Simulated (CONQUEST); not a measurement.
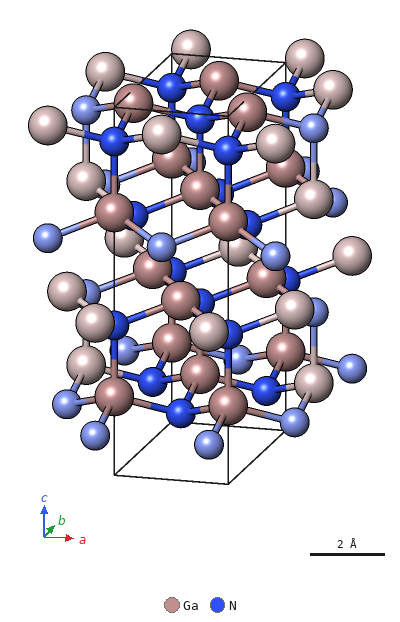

*The structure (ball-and-stick view of the cell of the calculation, seen slightly off an axis; neighbours outside the cell are drawn fainter).*

Single-point calculation, with input and output: GaN

System: GaN (P6₃mc, 16 atoms in the cell).
Method: Kohn-Sham DFT of a periodic cell, PBEsol, PseudoDojo NC PBEsol, no spin polarisation (CONQUEST 1.3).

The structure derives from a Materials Project entry.

## Input file
```
IO.Title GaN
IO.Coordinates coords.dat
IO.FractionalAtomicCoords T
IO.Iprint 2
IO.Iprint_init 1
General.NumberOfSpecies 2
General.PseudopotentialType hamann
AtomMove.TypeOfRun static
AtomMove.FullStress T
Grid.GridCutoff 150
DM.SolutionMethod diagon
Diag.MPMesh T
Diag.GammaCentred T
Diag.MPMeshX 8
Diag.MPMeshY 5
Diag.MPMeshZ 3
Diag.kT 0.00183747
minE.SCTolerance 1e-6
SC.MaxIters 100
IO.AtomChargeOutput T
IO.DumpChargeDensity T
IO.DumpESPot T
%block ChemicalSpeciesLabel
1 69.720 Ga
2 14.010 N
%endblock
```

Run on 1 thread of Intel Xeon (Sapphire Rapids), 32 GiB of memory available, shared host.

Launch command:
```bash
OMP_NUM_THREADS=1 Conquest
```

## The program's output
```
Simulation cell dimensions:     6.0689 a0 x    10.5117 a0 x    19.5716 a0

      Atomic coordinates (a0)
         Atom         X         Y         Z  Species
            1    0.0000    0.0000    4.1909        1
            2    3.0345    5.2558    4.1909        1
            3    0.0000    3.5039   18.8406        1
            4    3.0345    8.7597   18.8406        1
            5    0.0000    7.0078    9.0548        1
            6    3.0345    1.7519    9.0548        1
            7    0.0000    0.0000   13.9767        1
            8    3.0345    5.2558   13.9767        1
            9    0.0000    0.0000   17.7507        2
           10    3.0345    5.2558   17.7507        2
           11    0.0000    3.5039   12.8440        2
           12    3.0345    8.7597   12.8440        2
           13    0.0000    0.0000    7.9649        2
           14    3.0345    5.2558    7.9649        2
           15    0.0000    7.0078    3.0582        2
           16    3.0345    1.7519    3.0582        2

         Monkhorst-Pack mesh:   8 x   5 x   3 gamma-centred
        This calculation includes non-local pseudopotentials,
         with a maximum core radius of      7.96143864

    Job title: GaN
    Job to be run: static calculation

    Ground state search:
      Support functions represented with PAO basis
      1:1 PAO to SF mapping
      Non-spin-polarised electrons
      Solving for the K matrix using diagonalisation
      Using Fermi-Dirac smearing

    Integration grid size:     36 x   60 x  108

    Integration grid spacing:  0.169 a0 x 0.175 a0 x 0.181 a0

    Number of species:  2
    --------------------------------------------------------
    |   #  mass (au)  Charge (e)  SF Rad (a0)  NSF  Label  |
    --------------------------------------------------------
    |   1     69.720      13.000        8.155   18  Ga     |
    |   2     14.010       5.000        5.799   13  N      |
    --------------------------------------------------------
          SCF tolerance:                 0.00000100
          SCF iterations:               100

    LibXC version:  6. 2. 2
    Using the GGA functional Perdew, Burke & Ernzerhof SOL
    Using the GGA functional Perdew, Burke & Ernzerhof SOL

           radial cut-off to be used is taken to be max PAO cut-off radius for this species:    7.961439

           greatest ang. mom. for making density from PAOs:  2

           radial cut-off to be used is taken to be max PAO cut-off radius for this species:    5.483972

           greatest ang. mom. for making density from PAOs:  2
    Minimum blocs/proc is     3645. Maximum blocs/proc is     3645
    set_atom_dens: In set_atomic_density, electrons :     144.000000000000
 matrix_size & matrix_size_padH =          248         248

    Screened ion int: energy:    -550.715982793430 Ha

    new_SC_potl: Starting.  Tolerance:  0.10000E-05

    PulayMixSC: Starting Pulay mixing, A_up =  0.500 A_dn =  0.500
    PulayMixSC: Spin non-polarised calculation.
          Harris-Foulkes Energy            :      -694.032752437442468 Ha
          (TS=0 as O(N) or entropic contribution is negligible)
          DFT Total Energy                 :      -692.556760534965747 Ha
          Total number of electrons        :       144.000000000001819
    PulayMixSC: Pulay iteration     1 residual:              0.36779E-02
          Harris-Foulkes Energy            :      -693.625880659044697 Ha
          GroundState Energy (E-(1/2)TS)   :      -693.625892627903795 Ha
          Free Energy (E-TS)               :      -693.625904596762780 Ha
          DFT Total Energy                 :      -693.281987820511972 Ha
          Total number of electrons        :       144.000047645493623
    PulayMixSC: Pulay iteration     2 residual:              0.22750E-02
          Harris-Foulkes Energy            :      -693.511581190629840 Ha
          GroundState Energy (E-(1/2)TS)   :      -693.511581307250708 Ha
          Free Energy (E-TS)               :      -693.511581423871576 Ha
          DFT Total Energy                 :      -693.505737328610280 Ha
          Total number of electrons        :       144.000060514569725
    PulayMixSC: Pulay iteration     3 residual:              0.53145E-03
          Harris-Foulkes Energy            :      -693.511463915357353 Ha
          GroundState Energy (E-(1/2)TS)   :      -693.511464088523439 Ha
          Free Energy (E-TS)               :      -693.511464261689525 Ha
          DFT Total Energy                 :      -693.498848240409757 Ha
          Total number of electrons        :       144.000081622442252
    PulayMixSC: Pulay iteration     4 residual:              0.35106E-03
          Harris-Foulkes Energy            :      -693.508397674728940 Ha
          GroundState Energy (E-(1/2)TS)   :      -693.508397800161447 Ha
          Free Energy (E-TS)               :      -693.508397925593954 Ha
          DFT Total Energy                 :      -693.508276728925125 Ha
          Total number of electrons        :       144.000089319848797
    PulayMixSC: Pulay iteration     5 residual:              0.35374E-04
          Harris-Foulkes Energy            :      -693.508350075313501 Ha
          GroundState Energy (E-(1/2)TS)   :      -693.508350193352840 Ha
          Free Energy (E-TS)               :      -693.508350311392064 Ha
          DFT Total Energy                 :      -693.508332289540704 Ha
          Total number of electrons        :       144.000089700897320
    PulayMixSC: Pulay iteration     6 residual:              0.10275E-04
          Harris-Foulkes Energy            :      -693.508344693107460 Ha
          GroundState Energy (E-(1/2)TS)   :      -693.508344813375402 Ha
          Free Energy (E-TS)               :      -693.508344933643457 Ha
          DFT Total Energy                 :      -693.508341796046011 Ha
          Total number of electrons        :       144.000089862152009
    PulayMixSC: Pulay iteration     7 residual:              0.34798E-05
          Harris-Foulkes Energy            :      -693.508343694856194 Ha
          GroundState Energy (E-(1/2)TS)   :      -693.508343814813884 Ha
          Free Energy (E-TS)               :      -693.508343934771688 Ha
          DFT Total Energy                 :      -693.508343663864707 Ha
          Total number of electrons        :       144.000089865251056
    PulayMixSC: Pulay iteration     8 residual:              0.94442E-06
    PulayMixSC: Reached SCF tolerance of  0.94442E-06 after      8 iterations
      | Number of electrons      =       144.000090
      |* band energy as 2Tr[K.H] =       -89.715073317079685 Ha
      |  screened ion-ion energy =      -550.715982793429930 Ha
      |  Ha correction           =         2.334510184786343 Ha
      |  XC correction           =       -55.411701556704941 Ha
      | GS Energy as E-(1/2)TS   =      -693.508343814813884 Ha
      | Free Energy as E-TS      =      -693.508343934771688 Ha
      |* Harris-Foulkes energy   =      -693.508343694856194 Ha
      |* DFT total energy        =      -693.508343663864707 Ha
      |  estimated accuracy      =        -0.000000030991487 Ha

    force: Forces on atoms (Ha/a0)
    force:  Atom   X              Y              Z
    force:     1   0.0000000001   0.0000760860   0.0002712387
    force:     2   0.0000000001   0.0000760860   0.0002712387
    force:     3  -0.0000000014   0.0000315939   0.0052562245
    force:     4  -0.0000000014   0.0000315966   0.0052562245
    force:     5  -0.0000000017  -0.0000315938   0.0052562245
    force:     6  -0.0000000017  -0.0000315938   0.0052562245
    force:     7  -0.0000000001  -0.0000760860   0.0002712387
    force:     8  -0.0000000001  -0.0000760860   0.0002712387
    force:     9  -0.0000000001  -0.0000438889   0.0034384108
    force:    10  -0.0000000001  -0.0000438889   0.0034384108
    force:    11  -0.0000000018  -0.0000039602  -0.0086426201
    force:    12  -0.0000000018  -0.0000039594  -0.0086426201
    force:    13   0.0000000001   0.0000438889   0.0034384108
    force:    14   0.0000000001   0.0000438889   0.0034384108
    force:    15  -0.0000000017   0.0000039600  -0.0086426201
    force:    16  -0.0000000017   0.0000039602  -0.0086426201

    force: Maximum force :        0.00864262(Ha/a0) on atom        16 in z direction
    force: Force Residual:        0.00534387 Ha/a0
    force: Total stress:          4.35533686    -0.00000006    -0.00000000 GPa
                            -0.00000039     4.36880246    -0.00000001
                             0.00000000     0.00000000    -1.87985942
    force: Average pressure:     -2.28142663 GPa

    force: Finished force
    get_E_and_F: Change in energy during last step of electronic optimisation:  0.99825E-06

    BIBLIOGRAPHY: Please consider citing the following references in the conquest.bib file

    CONQUEST:         Bowler2002pt, Miyazaki2004, Nakata2020
    Basis:            Bowler2019
    DM:               Bowler:2006xr
    Pseudopotentials: Hamann2013, Bowler2019
    XC references from LibXC:
```

## File coords.dat
```
    6.0689268544     0.0000000000     0.0000000000
    0.0000000000    10.5116896616     0.0000000000
    0.0000000000     0.0000000000    19.5715911166
16
  0.0000000000   0.0000000000   0.2141320000 1 T T T
  0.5000000000   0.5000000000   0.2141320000 1 T T T
  0.0000000000   0.3333333330   0.9626510000 1 T T T
  0.5000000000   0.8333333330   0.9626510000 1 T T T
  0.0000000000   0.6666666670   0.4626510000 1 T T T
  0.5000000000   0.1666666670   0.4626510000 1 T T T
  0.0000000000   0.0000000000   0.7141320000 1 T T T
  0.5000000000   0.5000000000   0.7141320000 1 T T T
  0.0000000000   0.0000000000   0.9069620000 2 T T T
  0.5000000000   0.5000000000   0.9069620000 2 T T T
  0.0000000000   0.3333333330   0.6562550000 2 T T T
  0.5000000000   0.8333333330   0.6562550000 2 T T T
  0.0000000000   0.0000000000   0.4069620000 2 T T T
  0.5000000000   0.5000000000   0.4069620000 2 T T T
  0.0000000000   0.6666666670   0.1562550000 2 T T T
  0.5000000000   0.1666666670   0.1562550000 2 T T T
```

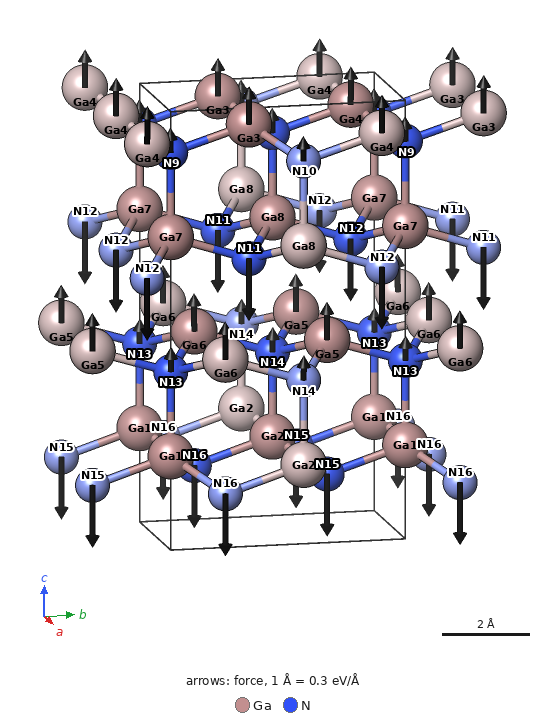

*Forces on the atoms as black arrows (ball-and-stick view of the cell of the calculation, seen slightly off an axis; neighbours outside the cell are drawn fainter; atoms are numbered from 1 in the order of the input); the smallest are left out.*

The largest act on N11, N12, N15, N16 (0.44 eV/Å); Ga3, Ga4, Ga5, Ga6 (0.27 eV/Å); N9, N10, N13, N14 (0.18 eV/Å). The geometry is not a stationary point of this energy.

## Summary

| quantity | value |
| --- | --- |
| outcome | converged |
| space group (tolerance 0.01 Å) | P6₃mc (186) |
| electrons treated | 144 |
| free energy | −18871.3234 eV |
| Fermi energy | −5.843 eV |
| gap on the k-point mesh | 0.82 eV |
| pressure | −2.28 GPa |
| largest force (length of the vector) | 0.444 eV/Å |
| wall time | 5 min |
| peak memory | 3 GiB |
